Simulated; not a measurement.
**LiC12: geometry relaxation**

System: LiC12 (slab, 13 atoms in the cell).
Method: DFT PBE+D3(BJ), scalar-relativistic, plane waves, PAW, no spin polarisation.

The structure derives from a Materials Project entry. It belongs to a series of runs on one base structure; here: clean surface, atoms relaxed.

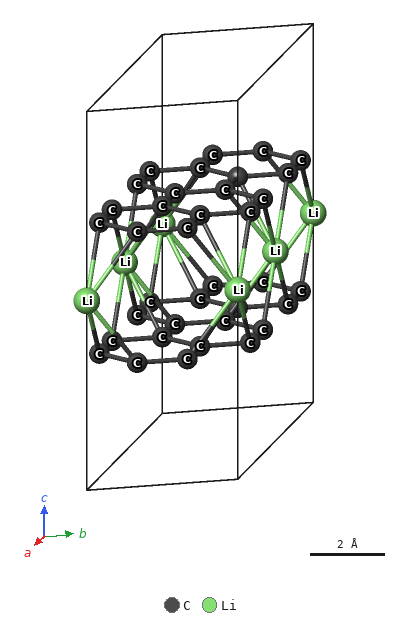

The starting structure (ball-and-stick view of the 2 × 1 repeat of the cell, with the vacuum cut short, seen slightly off an axis).

### Input
```yaml
crystal:
  lattice:
    - [4.2902805218, 2.9e-09, 0.0]
    - [-2.1451402634, 3.7154919198, 0.0]
    - [0.0, 0.0, 23.6993649001]
  atoms:
    - { symbol: C, position: [0.33324786, 0.0, 0.4219522355] }
    - { symbol: C, position: [0.0, 0.33324786, 0.4219522355] }
    - { symbol: C, position: [0.66675214, 0.66675214, 0.4219522355] }
    - { symbol: C, position: [0.66675214, 0.0, 0.4219522355] }
    - { symbol: C, position: [0.0, 0.66675214, 0.4219522355] }
    - { symbol: C, position: [0.33324786, 0.33324786, 0.4219522355] }
    - { symbol: Li, position: [0.0, 0.0, 0.4999999992] }
    - { symbol: C, position: [0.6667521394, 0.0, 0.5780477645] }
    - { symbol: C, position: [0.0, 0.6667521394, 0.5780477645] }
    - { symbol: C, position: [0.3332478606, 0.3332478606, 0.5780477645] }
    - { symbol: C, position: [0.3332478606, 0.0, 0.5780477645] }
    - { symbol: C, position: [0.0, 0.3332478606, 0.5780477645] }
    - { symbol: C, position: [0.6667521394, 0.6667521394, 0.5780477645] }
basis:
  ecutwfc: 420.0
  fft_grid_basis: typed
kpoints:
  mp_grid: { grid: [9, 9, 1] }
hamiltonian:
  xc: pbe
  dispersion: d3bj
  pseudopotentials: { kind: paw }
scf:
  occupations: { method: gaussian, width: 0.05 }
output:
  forces: true
  eigenvalues: true
efield:
  axis: 3
  dipole_correction: true
  ramp_width: 0.04
relax:
  adjacent_minimum: "off"
  f_tol: 0.04
  max_steps: 40
```

Command:
```bash
dft run input.yaml --threads 2 --pin off --max-ram 4423MiB --backend cpu --events-out ev --progress --plain --runs-dir out
```

### What the program printed
```
Engine: dft, aarch64-unknown-linux-gnu
Pseudopotentials: kind: paw
Pseudopotential: C, paw, valence charge 4, recommended cutoff 420 eV (normal), C.paw
Pseudopotential: Li, paw, valence charge 3, recommended cutoff 420 eV (normal), Li.paw
Functional definition: PBE
  parameter kappa = 0.804
  parameter beta = 0.06672455060314922
  exchange = pbe_x(kappa = kappa, mu = beta*pi^2/3)
  correlation = pbe_c(beta = beta)
Crystal: 13 atoms, lattice volume = 377.780 Å³
Basis set: ecut = 420 eV, 7345 PW (Γ), exchange–correlation on 60×60×320 points (8 copies of the dense FFT grid, shifted against one another)
Bands: 39, of which v1, the nominal top of the filled ones, is band 26 counted from 1 (25 counted from 0)
Symmetry: 12 space group operations
k-points: 12 of 81
Non-local potential: C, projectors of the file, l = 0: 2, l = 1: 2, l = 2: 1
Non-local potential: Li, projectors of the file, l = 0: 3, l = 1: 2, l = 2: 1
PAW form: soft (Blöchl's): semilocal exchange-correlation on the pseudo side does not see the compensation charge
PAW one-centre angular grid: C, 110 points (default); XC on 64 Gauss nodes
PAW one-centre angular grid: Li, 110 points (default); XC on 64 Gauss nodes
Initial density: superposition of atomic densities (neutral atoms: chi_scale 0, normalization atom), corrected by the library's trained network
Initial wavefunctions: pseudopotential atomic-orbital guess
Functional: x = pbe(κ = 0.804, μ = 0.2195149727645171), c = pbe(β = 0.06672455060314922)
SCF iter   1: F=—  HF=-3217.425625 eV  |F-HF|=—  |Δ(HF+E_count)|=         —  Δρ=2.32e-3  dr2=4.41e-2  ethr=1.77e-3  p=-0.000 e·Å  D=-1.30e-9 V/Å  ΔV_dip=0.00 eV  dr2_dipole=2.57e-8  V_vac-E_F(+/−)=3.26/3.26 eV  ⟨swp⟩=13.0  Hψ=3197  notcnv=0  defer=24
efield: sawtooth ramp at fractional position 0.9800 (placed from the atoms, in the widest stretch of the axis that holds none; the zero of the levels goes with the place), width 0.0400; the density the first Hamiltonian is built on has a dipole p = -0.000 e·Å; the dipole correction subtracts the counter field D = -1.30e-9 V/Å, which shifts the + side's vacuum level by +0.00 eV against the − side's; the planar-averaged density in the ramp window peaks in size at 3.3e-6 e/Å³
preconditioner: auto → LDOS  [metal: Δε(μ)=0.033 eV  Ē_g=14.665 eV  σ=0.050 eV  W_gap=0.36  n_scr=56 (ndim 8)  ℏωp=13.4 eV  f_vac=0.685  D(μ)=4.80/eV (n_scr^D=10)  β→1.0]
SCF iter   2: F=—  HF=-3217.418010 eV  |F-HF|=—  |Δ(HF+E_count)|=   7.61e-3  Δρ=9.73e-4  dr2=3.62e-3  ethr=8.64e-5  p=-0.000 e·Å  D=-1.70e-5 V/Å  ΔV_dip=0.00 eV  dr2_dipole=8.43e-9  V_vac-E_F(+/−)=3.31/3.31 eV  ⟨swp⟩=3.4  Hψ=922  notcnv=0  defer=79
SCF iter   3: F=—  HF=-3217.418404 eV  |F-HF|=—  |Δ(HF+E_count)|=   3.94e-4  Δρ=3.72e-4  dr2=1.62e-3  ethr=7.09e-6  p=-0.000 e·Å  D=-3.16e-6 V/Å  ΔV_dip=0.00 eV  dr2_dipole=4.28e-10  V_vac-E_F(+/−)=3.31/3.31 eV  ⟨swp⟩=2.2  Hψ=789  notcnv=0  defer=79
SCF iter   4: F=—  HF=-3217.418244 eV  |F-HF|=—  |Δ(HF+E_count)|=   1.60e-4  Δρ=9.93e-5  dr2=5.78e-5  ethr=3.19e-6  p=0.000 e·Å  D=6.91e-7 V/Å  ΔV_dip=-0.00 eV  dr2_dipole=2.62e-11  V_vac-E_F(+/−)=3.32/3.32 eV  ⟨swp⟩=2.6  Hψ=693  notcnv=0  defer=79
iter 5 did not close the SCF: its close was put off for the readings that it lacked (scf_convergence_deferred on its scf_iter line)
SCF iter   5: F=-3217.418246 eV  HF=-3217.418242 eV  |F-HF|=3.87e-6  |Δ(HF+E_count)|=   1.64e-6  Δρ=2.25e-5  dr2=1.29e-6  ethr=1.13e-7  p=0.000 e·Å  D=5.10e-7 V/Å  ΔV_dip=-0.00 eV  dr2_dipole=4.93e-13  V_vac-E_F(+/−)=3.32/3.32 eV  ⟨swp⟩=2.4  Hψ=832  notcnv=0  defer=79
SCF iter   6: F=-3217.418247 eV  HF=-3217.418246 eV  |F-HF|=5.61e-7  |Δ(HF+E_count)|=   3.46e-6  Δρ=4.88e-6  dr2=1.57e-7  ethr=2.52e-9  p=0.000 e·Å  D=1.54e-7 V/Å  ΔV_dip=-0.00 eV  dr2_dipole=9.78e-16  V_vac-E_F(+/−)=3.32/3.32 eV  ⟨swp⟩=29.0  Hψ=3463  notcnv=0
SCF 1 converged in 6 iterations: F = -3217.418247 eV  dr2 = 1.57e-7
  greatest PAW one-centre occupation: 1.000 electrons in one spin orbital (limit 2), on the Li atom at site 6 (counted from 0), in its partial waves of l = 0
relax step   1: F+E_penalty+E_count = -3217.41824650 eV  Δ(F+E_penalty+E_count) = +0.000e0 eV  max|allowed force component| = 1.669e-3 eV/Å  Δτ_max = 0.0000 Å  (6 SCF iters, dr2 threshold 4.00e-5 eV, accepted)
Initial density: handed on by an earlier stage of this run
Initial wavefunctions: those handed on with the density
iter 1 solved again at ethr=2.90e-10 eV; its pass at ethr=3.10e-3 eV (dr2=1.48e-7 eV) is discarded
SCF iter   1: F=—  HF=-3217.418421 eV  |F-HF|=—  |Δ(HF+E_count)|=         —  Δρ=4.93e-6  dr2=1.48e-7  ethr=2.90e-10  p=0.000 e·Å  D=1.54e-7 V/Å  ΔV_dip=-0.00 eV  dr2_dipole=7.83e-14  V_vac-E_F(+/−)=3.32/3.32 eV  ⟨swp⟩=1.0  Hψ=1224  notcnv=0
efield: sawtooth ramp at fractional position 0.9800 (handed on by an earlier solve), width 0.0400; the density the first Hamiltonian is built on has a dipole p = 0.000 e·Å; the dipole correction subtracts the counter field D = 1.54e-7 V/Å, which shifts the + side's vacuum level by -0.00 eV against the − side's; the planar-averaged density in the ramp window peaks in size at 4.7e-7 e/Å³
preconditioner: auto → LDOS  [metal: Δε(μ)=0.039 eV  Ē_g=14.651 eV  σ=0.050 eV  W_gap=0.42  n_scr=56 (ndim 8)  ℏωp=13.4 eV  f_vac=0.685  D(μ)=4.52/eV (n_scr^D=10)  β→1.0]
SCF iter   2: F=—  HF=-3217.418246 eV  |F-HF|=—  |Δ(HF+E_count)|=   1.75e-4  Δρ=2.30e-6  dr2=1.63e-8  ethr=1.96e-10  p=0.000 e·Å  D=3.43e-8 V/Å  ΔV_dip=-0.00 eV  dr2_dipole=3.80e-13  V_vac-E_F(+/−)=3.32/3.32 eV  ⟨swp⟩=10.2  Hψ=2418  notcnv=0
SCF iter   3: F=-3217.418247 eV  HF=-3217.418247 eV  |F-HF|=3.70e-8  |Δ(HF+E_count)|=   1.67e-7  Δρ=6.82e-7  dr2=4.37e-9  ethr=3.21e-11  p=0.000 e·Å  D=1.29e-8 V/Å  ΔV_dip=-0.00 eV  dr2_dipole=1.06e-13  V_vac-E_F(+/−)=3.32/3.32 eV  ⟨swp⟩=9.6  Hψ=2136  notcnv=0
SCF 2 converged in 3 iterations: F = -3217.418247 eV  dr2 = 4.37e-9
relax step   2: F+E_penalty+E_count = -3217.41824657 eV  Δ(F+E_penalty+E_count) = -7.151e-8 eV  max|allowed force component| = 1.482e-3 eV/Å  Δτ_max = 0.0000 Å  (3 SCF iters, accepted)
```

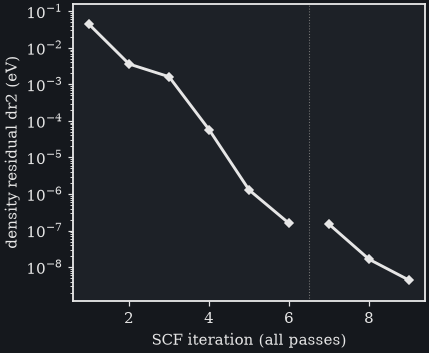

Convergence of the self-consistent field: density residual dr2 against the SCF iteration. The dotted lines part the SCF passes of the relaxation: geometry steps, rejected trials and re-solves on a re-selected basis. The passes take 6 and 3 iterations.

```
SCF converged after 3 iterations
Free energy (F): -3217.418247 eV
Harris-Foulkes:  -3217.418247 eV  (|F-HF|=3.70e-8)
Internal energy: -3217.412593 eV  (E = F + TS)
E sigma→0 (E₀):  -3217.415420 eV
Entropy (-TS):   -0.005653 eV (-0.435 meV/atom)
Fermi energy:    0.136593 eV
Dipole field:    D = 0.000000 V/Å  (p = 0.000001 e·Å, saw-weighted, corrected)
Work function:   Φ+ = 3.3186 eV   Φ− = 3.3185 eV
Levels:          The Fermi level and band energies are counted from a zero that moves with the ramp; work functions are not
--- Per-component energies (eV) ---
  E_band       = -584.210091
  E_kinetic    = 1118.410308
  E_local      = -33032.228870  (includes V_loc(G=0)·N_el)
  E_nonlocal   = 293.079882
  E_hartree    = 15930.543770
  E_xc         = -588.900872
  E_vxc        = -729.983546  (∫ρ·V_xc dr)
  E_paw        = -1213.281648  (= ΣΔE_a)
  E_vpaw       = -94.579366  (= ΣTr[D̂ρ^β])
  E_aug_tail   = 0.000097  (compensation charges beyond the density's cutoff)
  E_efield     = 0.000000  (sawtooth field / dipole correction)
  E_vefield    = 0.000000  (∫n·V_field dr)
  E_ewald      = 14276.314363
  E_disp       = -1.349624  (pairwise vdW)
  E_smearing   = -0.005653  (= −TS)
  E_closure    = 0.000000  (closes the sum)
  Σ components = -3217.418247   (vs F -3217.418247, Δ=0.00e0)
--- Forces (eV/Å), atoms counted from 1 ---
  atom   1  C      0.00148196     0.00000000     0.00015400
  atom   2  C     -0.00074098     0.00128342     0.00015400
  atom   3  C     -0.00074098    -0.00128342     0.00015400
  atom   4  C     -0.00148196    -0.00000000     0.00015400
  atom   5  C      0.00074098    -0.00128342     0.00015400
  atom   6  C      0.00074098     0.00128342     0.00015400
  atom   7  Li    -0.00000000     0.00000000    -0.00000012
  atom   8  C     -0.00148100    -0.00000000    -0.00015393
  atom   9  C      0.00074050    -0.00128258    -0.00015393
  atom  10  C      0.00074050     0.00128258    -0.00015393
  atom  11  C      0.00148100     0.00000000    -0.00015393
  atom  12  C     -0.00074050     0.00128258    -0.00015393
  atom  13  C     -0.00074050    -0.00128258    -0.00015393
  max |Σ_I F_I| component: 2.88e-7 eV/Å
--- Band table (eV; the first three rows and the last of 12) ---
  k-point 0: bands = ["-47.6151", "-20.5078", "-20.4535", "-13.7101", "-13.7101", "-13.6380", "-13.6380", "-13.5413", "-13.5413", "-13.4908", "-13.4908", "-11.6228", "-11.5919", "-11.4414", "-11.4071", "-9.0572", "-8.4783", "-4.0230", "-4.0230", "-4.0137", "-4.0137", "-1.7763", "-1.7763", "-1.3333", "-1.3333", "-1.0524", "-1.0524", "-0.8592", "-0.8592", "2.2271", "2.9299", "3.5025", "4.1829", "4.3040", "5.5925", "6.2237", "7.1476", "7.1476", "7.2194"]
  k-point 1: bands = ["-47.6150", "-20.4113", "-20.3570", "-14.7043", "-14.6445", "-14.2951", "-14.2278", "-13.4207", "-13.3772", "-12.7955", "-12.7409", "-11.0968", "-11.0921", "-10.8423", "-10.8155", "-8.9437", "-8.3632", "-4.4158", "-4.4041", "-4.2367", "-4.2259", "-2.7227", "-2.5047", "-2.0935", "-1.8705", "-0.6603", "-0.3912", "-0.0968", "0.1662", "2.3439", "3.0618", "3.6330", "4.3029", "4.4373", "5.7176", "6.3559", "7.2086", "7.2741", "7.5293"]
  k-point 2: bands = ["-47.6150", "-20.1223", "-20.0679", "-15.9484", "-15.8908", "-14.7933", "-14.7225", "-13.7415", "-13.7094", "-11.8176", "-11.7686", "-10.1955", "-10.1835", "-9.5501", "-9.5274", "-8.6036", "-8.0197", "-5.4159", "-5.3985", "-4.8433", "-4.8276", "-3.9668", "-3.3450", "-3.1963", "-2.5597", "-0.1534", "0.4024", "0.9329", "1.4695", "2.6888", "3.4567", "4.0228", "4.6584", "4.8368", "6.0853", "6.7501", "7.3269", "7.4659", "7.5268"]
  k-point 11: bands = ["-47.6149", "-18.0264", "-18.0128", "-17.8953", "-17.8953", "-17.8165", "-17.8165", "-10.6655", "-10.6655", "-10.6184", "-10.6184", "-10.5922", "-10.5779", "-6.7938", "-6.7938", "-6.7627", "-6.7627", "-6.7314", "-6.7191", "-6.1463", "-6.1463", "-6.0895", "-5.7104", "-5.4273", "-5.4273", "3.3346", "3.3346", "3.5892", "3.8551", "3.9003", "3.9003", "4.9089", "4.9089", "5.7060", "6.3317", "6.4199", "6.4199", "6.4355", "6.4724"]
--- Relaxed structure (2 steps of the walk, 2 accepted, 0 SCFs on fresh bases) ---
  F+E_penalty+E_count = -3217.41824657 eV   max|allowed force component| = 1.482e-3 eV/Å
  atoms:
    - { symbol: C, position: [0.33324786, -5.169878828456423e-26, 0.4219522355] }
    - { symbol: C, position: [-2.7755575615628914e-17, 0.33324785999999995, 0.4219522355] }
    - { symbol: C, position: [0.66675214, 0.6667521399999999, 0.4219522355] }
    - { symbol: C, position: [0.66675214, 0.0, 0.4219522355] }
    - { symbol: C, position: [0.0, 0.6667521399999999, 0.4219522355] }
    - { symbol: C, position: [0.33324785999999995, 0.33324786, 0.4219522355] }
    - { symbol: Li, position: [0.0, 0.0, 0.49999999920000004] }
    - { symbol: C, position: [0.6667521393999999, -1.0339757656912846e-25, 0.5780477645] }
    - { symbol: C, position: [0.0, 0.6667521393999999, 0.5780477645] }
    - { symbol: C, position: [0.3332478606, 0.3332478606, 0.5780477645] }
    - { symbol: C, position: [0.33324786059999995, 0.0, 0.5780477645] }
    - { symbol: C, position: [0.0, 0.3332478606, 0.5780477645] }
    - { symbol: C, position: [0.6667521393999999, 0.6667521393999999, 0.5780477645] }
```

### Trajectory as extended XYZ (Å, eV, eV/Å), 2 frames, from step=1 to step=2
```
13
Lattice="4.2903 0.0000 0.0000 -2.1451 3.7155 0.0000 0.0000 0.0000 23.6994" Properties=species:S:1:pos:R:3:forces:R:3 step=1 energy=-3217.41825
C     1.4297    0.0000   10.0000    0.0017   0.0000   0.0000
C    -0.7149    1.2382   10.0000   -0.0008   0.0014   0.0000
C     1.4303    2.4773   10.0000   -0.0008  -0.0014   0.0000
C     2.8606    0.0000   10.0000   -0.0017   0.0000   0.0000
C    -1.4303    2.4773   10.0000    0.0008  -0.0014   0.0000
C     0.7149    1.2382   10.0000    0.0008   0.0014   0.0000
Li    0.0000    0.0000   11.8497    0.0000   0.0000   0.0000
C     2.8606    0.0000   13.6994   -0.0017   0.0000   0.0000
C    -1.4303    2.4773   13.6994    0.0008  -0.0014   0.0000
C     0.7149    1.2382   13.6994    0.0008   0.0014   0.0000
C     1.4297    0.0000   13.6994    0.0017   0.0000   0.0000
C    -0.7149    1.2382   13.6994   -0.0008   0.0014   0.0000
C     1.4303    2.4773   13.6994   -0.0008  -0.0014   0.0000
13
Lattice="4.2903 0.0000 0.0000 -2.1451 3.7155 0.0000 0.0000 0.0000 23.6994" Properties=species:S:1:pos:R:3:forces:R:3 step=2 energy=-3217.41825
C     1.4297    0.0000   10.0000    0.0015   0.0000   0.0002
C    -0.7149    1.2382   10.0000   -0.0007   0.0013   0.0002
C     1.4303    2.4773   10.0000   -0.0007  -0.0013   0.0002
C     2.8606    0.0000   10.0000   -0.0015   0.0000   0.0002
C    -1.4303    2.4773   10.0000    0.0007  -0.0013   0.0002
C     0.7149    1.2382   10.0000    0.0007   0.0013   0.0002
Li    0.0000    0.0000   11.8497    0.0000   0.0000   0.0000
C     2.8606    0.0000   13.6994   -0.0015   0.0000  -0.0002
C    -1.4303    2.4773   13.6994    0.0007  -0.0013  -0.0002
C     0.7149    1.2382   13.6994    0.0007   0.0013  -0.0002
C     1.4297    0.0000   13.6994    0.0015   0.0000  -0.0002
C    -0.7149    1.2382   13.6994   -0.0007   0.0013  -0.0002
C     1.4303    2.4773   13.6994   -0.0007  -0.0013  -0.0002
```

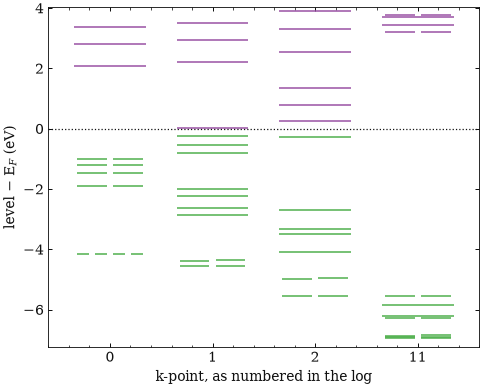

Kohn–Sham levels near the Fermi level (dotted) at the few k-points that the log prints; levels within 0.02 eV of each other stand side by side. The system is metallic on the full mesh.

### Summary

```json
{"quantity": "outcome", "value": "converged"}
{"quantity": "electrons treated", "value": "51"}
{"quantity": "free energy", "value": "−3217.4182 eV"}
{"quantity": "work function, top face", "value": "3.32 eV"}
{"quantity": "work function, bottom face", "value": "3.32 eV"}
{"quantity": "Fermi energy", "value": "0.137 eV"}
{"quantity": "gap on the k-point mesh", "value": "none (metallic)"}
{"quantity": "final volume", "value": "377.78 Å³"}
{"quantity": "work function (upper face)", "value": "3.32 eV"}
{"quantity": "largest force (length of the vector) at the end", "value": "0.001 eV/Å"}
{"quantity": "hardware", "value": "2 threads of Arm Neoverse N1, 98 GiB of memory available, shared host"}
{"quantity": "wall time", "value": "29 s (CPU time 56 s)"}
{"quantity": "peak memory", "value": "0.59 GiB"}
```
